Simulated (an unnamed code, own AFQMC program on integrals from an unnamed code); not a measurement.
# Ge2 (singlet): quantum Monte Carlo beside coupled cluster at distance Ge1–Ge2 = 1.965 Å, cc-pVDZ

How near does AFQMC come to the top of the ladder for Ge2 (singlet)?

The runs use the unnamed code, Gaussian basis, and an in-house AFQMC program on its integrals; all values are calculated; cc-pVDZ, frozen cores.

The runs, in order: PBE (unrestricted); r2SCAN (unrestricted); PBE0 (unrestricted); B3LYP (unrestricted); wB97M-V (unrestricted); B2PLYP (unrestricted); CCSD(T) on RHF; CCSDT(Q) on RHF; CCSDTQ on RHF; Phaseless AFQMC, CISD trial on RHF; Phaseless AFQMC, single-determinant trial on RHF; Free-projection AFQMC, CISD trial on RHF; Phaseless AFQMC, CISD trial on RHF; UHF; CCSD(T) on UHF; CCSDT(Q) on UHF; CCSDTQ on UHF; Phaseless AFQMC, single-determinant trial on UHF; Free-projection AFQMC, CISD trial on UHF; Phaseless AFQMC, CISD trial on UHF.

16 further runs of the same task are left out: 16 that didn't finish.

**1. What is computed**

The geometry derives from a PBE0/def2-TZVP stationary point (not a proven minimum). One bond is set to the value named and the two fragments are kept rigid. No spin-orbit coupling is included. The filled d shell of Ge may be among the frozen orbitals whatever the setting's name suggests; the logs give the count.

2 atoms, charge 0, spin multiplicity 1.

Atoms are counted from 1 here; the program's logs count them from 0.

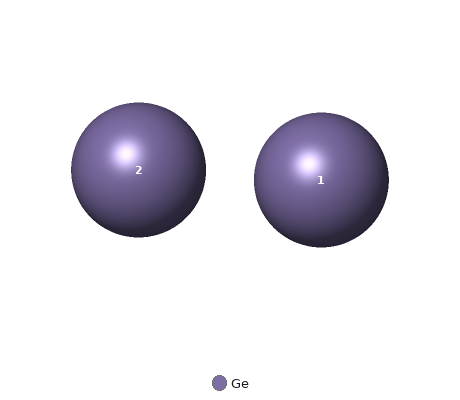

The structure; germanium purple; atoms are numbered from 1 in the order of the file.

**2. PBE (unrestricted)**

The input, in.yaml:

```yaml
crystal:
  periodic: [false, false, false]
  atoms:
    - {symbol: Ge, position_ang: [0.000000, 0.000000, 0.000000]}
    - {symbol: Ge, position_ang: [0.000000, 0.000000, 1.965000]}
basis:
  gaussian: {orbitals: cc-pVDZ}
magnetization: {spin_polarized: true, initial_magnetization: 0}
hamiltonian: {xc: {name: PBE}}
output: {orbitals: {seedname: orbitals}}
```

Launch:

```
$ dft run in.yaml --threads 1 --pin off --events-out ev --progress --plain --max-ram 1382MiB
```

Log (excerpt; [...] marks lines left out):

```text
Functional definition: PBE
  name "PBE"
  cite "Perdew, Burke & Ernzerhof, Phys. Rev. Lett. 77, 3865 (1996) doi:10.1103/PhysRevLett.77.3865"
  parent pbe
[...]
661 factors; integrals over basis functions are off by at most 1.1e-3 eV
[...]
mean field -113014.60028266 eV, -4153.2099563402 hartree, gradient 7.9e-6 eV, S^2 0.845250; 17 other end points of the search recorded, 0 dependent functions left out
reference -113014.60030560 eV, -4153.2099571835 hartree; 32, 32 occupied and 22, 22 virtual orbitals, 661 factors
Total energy: -113014.60030560 eV, -4153.2099571835 hartree
```

It took 11 s on 1 thread of Intel Xeon Platinum 8175M at 2.50GHz (Skylake/Cascade Lake), shared host.

From the report: ⟨S²⟩ of the determinant 0.845 (pure singlet: 0.00). The determinant is far from a pure spin state, so its energy mixes those of several spin states (harmless only where they are near-degenerate, as at dissociation).

**3. r2SCAN (unrestricted)**

Edit in.yaml of step 2 so:

```diff
@@ -8,3 +8,2 @@
 magnetization: {spin_polarized: true, initial_magnetization: 0}
-hamiltonian: {xc: {name: PBE}}
-output: {orbitals: {seedname: orbitals}}
+hamiltonian: {xc: {name: r2SCAN}}
```

The command is unchanged.

Log (excerpt; [...] marks lines left out):

```text
Functional definition: r2SCAN
  name "r2SCAN"
  cite "Furness, Kaplan, Ning, Perdew & Sun, J. Phys. Chem. Lett. 11, 8208 (2020) doi:10.1021/acs.jpclett.0c02405"
  cite "Furness, Kaplan, Ning, Perdew & Sun, J. Phys. Chem. Lett. 11, 9248 (2020) doi:10.1021/acs.jpclett.0c03077"
  parent r2scan
[...]
661 factors; integrals over basis functions are off by at most 1.1e-3 eV
[...]
mean field -113031.00829726 eV, -4153.8129397553 hartree, gradient 4.9e-6 eV, S^2 0.940250; 18 other end points of the search recorded, 0 dependent functions left out
reference -113031.00830579 eV, -4153.8129400687 hartree; 32, 32 occupied and 22, 22 virtual orbitals, 661 factors
Total energy: -113031.00830579 eV, -4153.8129400687 hartree
```

It took 29 s on 1 thread of Intel Xeon Platinum 8175M at 2.50GHz (Skylake/Cascade Lake), shared host.

From the report: ⟨S²⟩ of the determinant 0.940 (pure singlet: 0.00). The determinant is far from a pure spin state, so its energy mixes those of several spin states (harmless only where they are near-degenerate, as at dissociation).

**4. PBE0 (unrestricted)**

Edit in.yaml of step 3 so:

```diff
@@ -8,2 +8,3 @@
 magnetization: {spin_polarized: true, initial_magnetization: 0}
-hamiltonian: {xc: {name: r2SCAN}}
+hamiltonian: {xc: {name: PBE0}}
+output: {orbitals: {seedname: orbitals}}
```

Launched as before.

Log (excerpt; [...] marks lines left out):

```text
Functional definition: PBE0
  name "PBE0"
  cite "Adamo & Barone, J. Chem. Phys. 110, 6158 (1999) doi:10.1063/1.478522"
  cite "Perdew, Burke & Ernzerhof, Phys. Rev. Lett. 77, 3865 (1996) doi:10.1103/PhysRevLett.77.3865"
  parent pbe
[...]
661 factors; integrals over basis functions are off by at most 1.1e-3 eV
[...]
mean field -113017.31350916 eV, -4153.3096655751 hartree, gradient 3.4e-6 eV, S^2 0.938713; 14 other end points of the search recorded, 0 dependent functions left out
reference -113017.31352640 eV, -4153.3096662086 hartree; 32, 32 occupied and 22, 22 virtual orbitals, 661 factors
Total energy: -113017.31352640 eV, -4153.3096662086 hartree
```

Run time: 19 s. Hardware: 1 thread of Intel Xeon Platinum 8175M at 2.50GHz (Skylake/Cascade Lake), shared host.

From the report: ⟨S²⟩ of the determinant 0.939 (pure singlet: 0.00). The determinant is far from a pure spin state, so its energy mixes those of several spin states (harmless only where they are near-degenerate, as at dissociation).

**5. B3LYP (unrestricted)**

Edit in.yaml of step 4 so:

```diff
@@ -8,3 +8,2 @@
 magnetization: {spin_polarized: true, initial_magnetization: 0}
-hamiltonian: {xc: {name: PBE0}}
-output: {orbitals: {seedname: orbitals}}
+hamiltonian: {xc: {name: B3LYP}}
```

The command is unchanged.

Log (excerpt; [...] marks lines left out):

```text
Functional definition: B3LYP
  name "B3LYP"
  cite "Stephens, Devlin, Chabalowski & Frisch, J. Phys. Chem. 98, 11623 (1994) doi:10.1021/j100096a001"
  cite "Becke, Phys. Rev. A 38, 3098 (1988) doi:10.1103/PhysRevA.38.3098"
  cite "Lee, Yang & Parr, Phys. Rev. B 37, 785 (1988) doi:10.1103/PhysRevB.37.785"
  cite "Vosko, Wilk & Nusair, Can. J. Phys. 58, 1200 (1980) doi:10.1139/p80-159"
[...]
661 factors; integrals over basis functions are off by at most 1.1e-3 eV
[...]
mean field -113034.09255089 eV, -4153.9262839853 hartree, gradient 4.7e-6 eV, S^2 0.912080; 16 other end points of the search recorded, 0 dependent functions left out
reference -113034.09271511 eV, -4153.9262900206 hartree; 32, 32 occupied and 22, 22 virtual orbitals, 661 factors
Total energy: -113034.09271511 eV, -4153.9262900206 hartree
```

Wall time 18 s (1 thread of Intel Xeon Platinum 8175M at 2.50GHz (Skylake/Cascade Lake), shared host).

From the report: ⟨S²⟩ of the determinant 0.912 (pure singlet: 0.00). The determinant is far from a pure spin state, so its energy mixes those of several spin states (harmless only where they are near-degenerate, as at dissociation).

**6. wB97M-V (unrestricted)**

Edit in.yaml of step 5 so:

```diff
@@ -8,2 +8,3 @@
 magnetization: {spin_polarized: true, initial_magnetization: 0}
-hamiltonian: {xc: {name: B3LYP}}
+hamiltonian: {xc: {name: wB97M-V}}
+output: {orbitals: {seedname: orbitals}}
```

Same command.

Log (excerpt; [...] marks lines left out):

```text
Functional definition: wB97M-V
  name "wB97M-V"
  cite "Mardirossian & Head-Gordon, J. Chem. Phys. 144, 214110 (2016) doi:10.1063/1.4952647"
  cite "Becke, J. Chem. Phys. 107, 8554 (1997) doi:10.1063/1.475007"
  cite "Vydrov & Van Voorhis, J. Chem. Phys. 133, 244103 (2010) doi:10.1063/1.3521275"
  # Of w^i u^j: cxij and so on, Table III.
[...]
  gx(w, u) = 1 - cx + cx01*u + cx10*w
[...]
661 factors; integrals over basis functions are off by at most 1.1e-3 eV
158 factors; integrals over basis functions are off by at most 3.0e-6 eV
[...]
mean field -113025.39450738 eV, -4153.6066367824 hartree, gradient 6.4e-6 eV, S^2 1.002714; 10 other end points of the search recorded, 0 dependent functions left out
reference -113025.39453450 eV, -4153.6066377790 hartree; 32, 32 occupied and 22, 22 virtual orbitals, 661 factors
Total energy: -113025.39453450 eV, -4153.6066377790 hartree
```

Wall time 36 s (1 thread of Intel Xeon Platinum 8175M at 2.50GHz (Skylake/Cascade Lake), shared host); peak memory 0.3 GiB.

From the report: ⟨S²⟩ of the determinant 1.003 (pure singlet: 0.00). The determinant is far from a pure spin state, so its energy mixes those of several spin states (harmless only where they are near-degenerate, as at dissociation).

**7. B2PLYP (unrestricted)**

Edit in.yaml of step 6 so:

```diff
@@ -8,3 +8,3 @@
 magnetization: {spin_polarized: true, initial_magnetization: 0}
-hamiltonian: {xc: {name: wB97M-V}}
-output: {orbitals: {seedname: orbitals}}
+hamiltonian: {xc: {name: B2PLYP}}
+correlation: {electrons: outside_noble_gas}
```

The command is unchanged.

Log (excerpt; [...] marks lines left out):

```text
Functional definition: B2PLYP
  name "B2PLYP"
  cite "Grimme, J. Chem. Phys. 124, 034108 (2006) doi:10.1063/1.2148954"
  cite "Becke, Phys. Rev. A 38, 3098 (1988) doi:10.1103/PhysRevA.38.3098"
  cite "Lee, Yang & Parr, Phys. Rev. B 37, 785 (1988) doi:10.1103/PhysRevB.37.785"
[...]
661 factors; integrals over basis functions are off by at most 1.1e-3 eV
[...]
mean field -113007.61374519 eV, -4152.9532058241 hartree, gradient 2.6e-10 eV, S^2 1.016812; 11 other end points of the search recorded, 0 dependent functions left out
28 core orbitals not correlated: weight in the atoms' cores, before any rotation towards them, 0.997 or more for the frozen orbitals, at most 0.002 for the correlated occupied ones
reference -113007.61385077 eV, -4152.9532097039 hartree; 4, 4 occupied and 22, 22 virtual orbitals, 661 factors
second order -4.47305577 eV of doubles, -0.00000000 eV of singles
Total energy: -113008.82157583 eV, -4152.9975927811 hartree
```

It took 19 s on 1 thread of Intel Xeon Platinum 8175M at 2.50GHz (Skylake/Cascade Lake), shared host.

From the report: ⟨S²⟩ of the determinant 1.017 (pure singlet: 0.00). The determinant is far from a pure spin state, so its energy mixes those of several spin states (harmless only where they are near-degenerate, as at dissociation).

**8. CCSD(T) on RHF**

The input, in.yaml:

```yaml
crystal:
  periodic: [false, false, false]
  atoms:
    - {symbol: Ge, position_ang: [0.000000, 0.000000, 0.000000]}
    - {symbol: Ge, position_ang: [0.000000, 0.000000, 1.965000]}
basis:
  gaussian: {orbitals: cc-pVDZ}
magnetization: {spin_polarized: false}
correlation: {method: ccsd_t, electrons: outside_noble_gas, hamiltonian_folder: ham}
```

Same command.

Log (excerpt; [...] marks lines left out):

```text
Functional definition: HF
  name "HF"
  cite "Fock, Z. Phys. 61, 126 (1930) doi:10.1007/BF01340294"
  parent pbe
[...]
661 factors; integrals over basis functions are off by at most 1.1e-3 eV
[...]
mean field -112941.57040489 eV, -4150.5261578336 hartree, gradient 2.9e-6 eV, S^2 0.000000; 11 other end points of the search recorded, 0 dependent functions left out; unrestricted orbitals would lower it
[...]
28 core orbitals not correlated: weight in the atoms' cores, before any rotation towards them, 0.998 or more for the frozen orbitals, at most 0.001 for the correlated occupied ones
reference -112941.50921868 eV, -4150.5239092821 hartree; 4, 4 occupied and 22, 22 virtual orbitals, 661 factors
second order -4.63347480 eV of doubles, -0.00000000 eV of singles
cycle   1  -5.06584669 eV  change   -1.7e-6 eV  update   1.4e-6
perturbative correction -0.34383104 eV, -0.0126355575 hartree
Total energy: -112946.91889640 eV, -4150.7227112715 hartree
```

It took 19 s on 1 thread of Intel Xeon Platinum 8175M at 2.50GHz (Skylake/Cascade Lake), shared host.

From the report: correlation -5.4097 eV; T1 0.024; largest double amplitude 0.15.

This run also writes the integrals to the folder ham.

**9. CCSDT(Q) on RHF**

Edit in.yaml of step 8 so:

```diff
@@ -8,2 +8,2 @@
 magnetization: {spin_polarized: false}
-correlation: {method: ccsd_t, electrons: outside_noble_gas, hamiltonian_folder: ham}
+correlation: {method: ccsdt_q, electrons: outside_noble_gas}
```

Same command.

Log (excerpt; [...] marks lines left out):

```text
Functional definition: HF
  name "HF"
  cite "Fock, Z. Phys. 61, 126 (1930) doi:10.1007/BF01340294"
  parent pbe
[...]
1061 factors; integrals over basis functions are off by at most 6.1e-8 eV
[...]
mean field -112941.57050735 eV, -4150.5261615992 hartree, gradient 2.3e-6 eV, S^2 0.000000; 11 other end points of the search recorded, 0 dependent functions left out; unrestricted orbitals would lower it
[...]
reference -112941.50932722 eV, -4150.5239132709 hartree; 4, 4 occupied and 22, 22 virtual orbitals, 1061 factors
second order -4.63347663 eV of doubles, -0.00000000 eV of singles
cycle   1  -4.69338853 eV  change   -6.0e-2 eV  update   1.3e-1
[...]
cycle  18  -5.42631998 eV  change    2.4e-8 eV  update   8.6e-8
perturbative correction -0.04831935 eV, -0.0017757032 hartree
Total energy: -112946.98396655 eV, -4150.7251025554 hartree
```

Run time: 27 s. Hardware: 1 thread of Intel Xeon Platinum 8175M at 2.50GHz (Skylake/Cascade Lake), shared host.

From the report: correlation -5.4746 eV; T1 0.024; largest double amplitude 0.16.

**10. CCSDTQ on RHF**

Edit in.yaml of step 9 so:

```diff
@@ -8,2 +8,2 @@
 magnetization: {spin_polarized: false}
-correlation: {method: ccsdt_q, electrons: outside_noble_gas}
+correlation: {method: ccsdtq, electrons: outside_noble_gas}
```

The command is unchanged.

Log (excerpt; [...] marks lines left out):

```text
Functional definition: HF
  name "HF"
  cite "Fock, Z. Phys. 61, 126 (1930) doi:10.1007/BF01340294"
  parent pbe
[...]
1061 factors; integrals over basis functions are off by at most 6.1e-8 eV
[...]
mean field -112941.57050735 eV, -4150.5261615992 hartree, gradient 2.3e-6 eV, S^2 0.000000; 11 other end points of the search recorded, 0 dependent functions left out; unrestricted orbitals would lower it
[...]
reference -112941.50932722 eV, -4150.5239132709 hartree; 4, 4 occupied and 22, 22 virtual orbitals, 1061 factors
second order -4.63347663 eV of doubles, -0.00000000 eV of singles
cycle   1  -4.69338853 eV  change   -6.0e-2 eV  update   1.3e-1
[...]
cycle  20  -5.46965538 eV  change   -6.8e-7 eV  update   2.2e-7
Total energy: -112946.97898260 eV, -4150.7249193986 hartree
```

Wall time 56 s (1 thread of Intel Xeon Platinum 8175M at 2.50GHz (Skylake/Cascade Lake), shared host); peak memory 0.29 GiB.

From the report: correlation -5.4697 eV; T1 0.024; largest double amplitude 0.16.

**11. Phaseless AFQMC, CISD trial on RHF**

It reads the integrals that the CCSD(T) run on this determinant wrote.

Launch:

```
$ afqmc ham --method phaseless --trial cisd --walkers 170 --populations 1 --least-time 40 --time-step 0.005 --steps-per-block 50 --equilibration-blocks 28 --max-blocks 300 --target-error 0.00034 --factor-cut 1e-05 --seed 6637 --release-times 0.24,0.51,0.99,1.62,2.4 --release-step 0.03 --release-every 4 --taylor-order 6
```

Log:

```text
orbitals 26  electrons 4 4  factors 202 of 661
reference energy -4150.52390928 Eh
CCSD correlation -0.18616642 Eh in 11 cycles, weight of the determinant in the CISD state 0.8202
energy of the start -4150.710076 Eh
 block  time / (1/Eh)  mean weight  energy / Eh
     1     0.250  0.9997  -4150.707543
     2     0.500  0.9997  -4150.707836
     3     0.750  1.0004  -4150.710107
     4     1.000  1.0007  -4150.713621
     5     1.250  1.0002  -4150.714807
     6     1.500  1.0005  -4150.715036
     7     1.750  1.0007  -4150.718180
     8     2.000  0.9997  -4150.718838
     9     2.250  1.0003  -4150.720572
    10     2.500  0.9989  -4150.717422
    17     4.250  0.9998  -4150.723455
    25     6.250  1.0004  -4150.730550
    33     8.250  0.9995  -4150.725663
    41    10.250  0.9995  -4150.722434
    49    12.250  0.9999  -4150.725007
    57    14.250  1.0003  -4150.717270
    65    16.250  1.0003  -4150.722686
    73    18.250  0.9993  -4150.727207
    81    20.250  1.0006  -4150.719395
    89    22.250  1.0004  -4150.714580
    97    24.250  0.9995  -4150.721742
   105    26.250  0.9994  -4150.721827
   113    28.250  0.9997  -4150.725004
   121    30.250  1.0003  -4150.721667
   129    32.250  1.0000  -4150.731466
   137    34.250  0.9999  -4150.728083
   145    36.250  1.0004  -4150.721723
   153    38.250  0.9992  -4150.719908
   161    40.250  1.0009  -4150.722032
   169    42.250  0.9991  -4150.726929
   177    44.250  1.0008  -4150.717874
   185    46.250  1.0002  -4150.724454
   193    48.250  0.9996  -4150.725175
   201    50.250  1.0003  -4150.722015
   209    52.250  1.0001  -4150.721405
   217    54.250  1.0003  -4150.727147
   225    56.250  0.9994  -4150.721059
   233    58.250  1.0008  -4150.720627
   241    60.250  1.0011  -4150.722767
   249    62.250  0.9999  -4150.724000
   257    64.250  0.9987  -4150.716376
   265    66.250  1.0002  -4150.717555
   273    68.250  1.0003  -4150.732187
   281    70.250  0.9994  -4150.718108
   289    72.250  0.9993  -4150.721321
   297    74.250  1.0003  -4150.721335
   305    76.250  0.9993  -4150.720765
   313    78.250  1.0005  -4150.726508
   321    80.250  1.0000  -4150.720189
blocks merged  error / Eh  count
     1  0.000272  300
     2  0.000345  150
     4  0.000428  75
     8  0.000494  37
    16  0.000522  18
    32  0.000510  9
released: time / (1/Eh)  energy / Eh  error  mean overlap
  0.24  -4150.723230  0.000574  0.9983
  0.51  -4150.723938  0.000501  0.9963
  0.99  -4150.724163  0.000402  0.9927
  1.62  -4150.724975  0.000547  0.9929
  2.40  -4150.724194  0.000630  1.0024
energy -4150.723000 +/- 0.000522 Eh
```

Energy -112946.9268 ± 0.0142 eV. Caveats: constraint bias not in the error; error above the target.

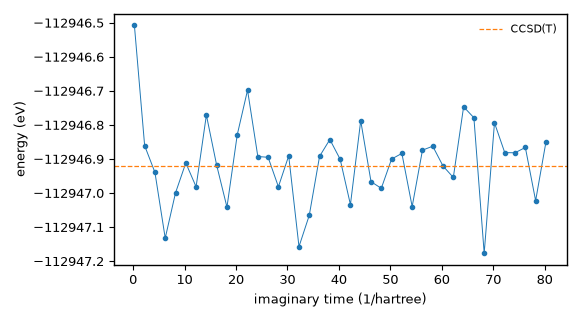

Block energies along the walk.

**12. Phaseless AFQMC, single-determinant trial on RHF**

It reads the integrals that the CCSD(T) run on this determinant wrote.

Launch:

```
$ afqmc ham --method phaseless --trial hf --walkers 340 --populations 1 --least-time 40 --time-step 0.005 --steps-per-block 20 --equilibration-blocks 112 --max-blocks 600 --target-error 0.00102 --factor-cut 1e-05 --seed 1114 --taylor-order 6
```

Log:

```text
orbitals 26  electrons 4 4  factors 202 of 661
reference energy -4150.52390928 Eh
CCSD correlation -0.18616642 Eh in 11 cycles, weight of the determinant in the CISD state 0.8202
energy of the start -4150.523909 Eh
 block  time / (1/Eh)  mean weight  energy / Eh
     1     0.100  1.0003  -4150.545567
     2     0.200  1.0010  -4150.563023
     3     0.300  1.0014  -4150.579709
     4     0.400  1.0004  -4150.596630
     5     0.500  1.0006  -4150.606768
     6     0.600  1.0005  -4150.617166
     7     0.700  1.0000  -4150.623791
     8     0.800  1.0006  -4150.636788
     9     0.900  1.0006  -4150.643025
    10     1.000  1.0008  -4150.652366
    18     1.800  0.9998  -4150.684047
    35     3.500  0.9995  -4150.711812
    52     5.200  0.9994  -4150.714274
    69     6.900  0.9998  -4150.726088
    86     8.600  1.0000  -4150.707022
   103    10.300  1.0006  -4150.703646
   120    12.000  0.9999  -4150.699315
   137    13.700  1.0006  -4150.727652
   154    15.400  0.9997  -4150.727821
   171    17.100  1.0009  -4150.708937
   188    18.800  1.0008  -4150.729897
   205    20.500  0.9994  -4150.695801
   222    22.200  0.9989  -4150.713064
   239    23.900  0.9998  -4150.712698
   256    25.600  1.0001  -4150.714246
   273    27.300  1.0003  -4150.732520
   290    29.000  0.9998  -4150.721034
   307    30.700  0.9992  -4150.731393
   324    32.400  0.9978  -4150.734599
   341    34.100  1.0003  -4150.708309
   358    35.800  0.9998  -4150.722521
   375    37.500  1.0002  -4150.703129
   392    39.200  0.9993  -4150.747533
   409    40.900  1.0002  -4150.714021
   426    42.600  1.0000  -4150.715159
   443    44.300  1.0010  -4150.740621
   460    46.000  1.0004  -4150.744367
   477    47.700  1.0000  -4150.716784
   494    49.400  0.9985  -4150.702790
   511    51.100  1.0006  -4150.711274
   528    52.800  0.9998  -4150.716854
   545    54.500  1.0002  -4150.699889
   562    56.200  0.9994  -4150.709462
   579    57.900  1.0002  -4150.712394
   596    59.600  0.9999  -4150.707369
   613    61.300  0.9989  -4150.717267
   630    63.000  1.0014  -4150.726639
   647    64.700  0.9977  -4150.706394
   664    66.400  1.0006  -4150.733432
   681    68.100  1.0000  -4150.730015
   698    69.800  0.9990  -4150.747432
blocks merged  error / Eh  count
     1  0.000621  600
     2  0.000835  300
     4  0.001114  150
     8  0.001418  75
    16  0.001752  37
    32  0.001879  18
    64  0.002123  9
energy -4150.718583 +/- 0.001879 Eh
```

Energy -112946.8066 ± 0.0511 eV. Caveats: constraint bias not in the error; error above the target.

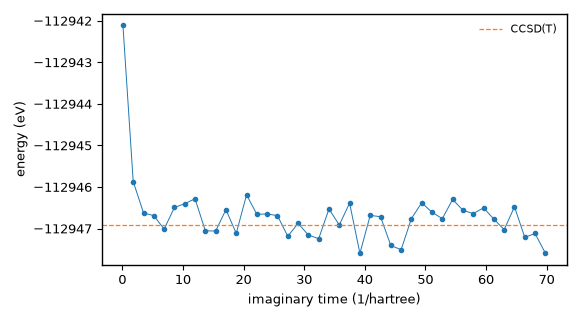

Block energies along the walk.

**13. Free-projection AFQMC, CISD trial on RHF**

It reads the integrals that the CCSD(T) run on this determinant wrote.

Launch:

```
$ afqmc ham --method free --trial cisd --walkers 170 --time-step 0.03 --max-blocks 80 --target-error 0.00034 --factor-cut 1e-05 --seed 8860 --times 0,0.3,0.6,1.2,1.8,2.4,3.6,4.8,6 --taylor-order 8
```

Log:

```text
orbitals 26  electrons 4 4  factors 202 of 661
reference energy -4150.52390928 Eh
CCSD correlation -0.18616642 Eh in 11 cycles, weight of the determinant in the CISD state 0.8202
repeat  energy at the last time / Eh  error
    10  -4150.725405  0.002063
    20  -4150.724190  0.001190
    30  -4150.724321  0.000919
    40  -4150.724993  0.000920
    50  -4150.724648  0.000783
    60  -4150.725019  0.000743
    70  -4150.724865  0.000711
    80  -4150.724602  0.000641
time / (1/Eh)  energy / Eh  error  mean overlap
  0.00  -4150.710549  0.000361  1.2216
  0.30  -4150.715708  0.000310  1.2256
  0.60  -4150.718245  0.000289  1.2311
  1.20  -4150.721044  0.000287  1.2447
  1.80  -4150.722652  0.000321  1.2553
  2.40  -4150.723850  0.000383  1.2594
  3.60  -4150.724625  0.000396  1.2685
  4.80  -4150.724195  0.000486  1.3111
  6.00  -4150.724602  0.000641  1.3164
energy -4150.724602 +/- 0.000641 Eh
```

Energy -112946.9704 ± 0.0174 eV. Caveats: remainder of the start not in the error; error above the target.

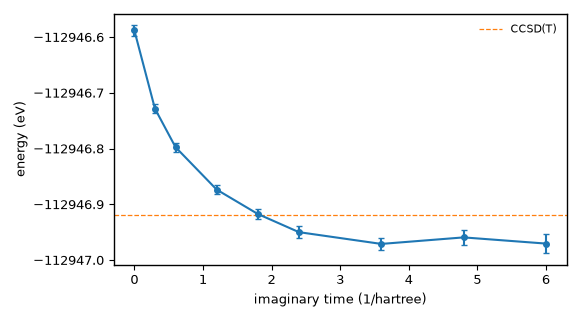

Energy against projection time, with error bars.

(Continued in part 2 of 2.)
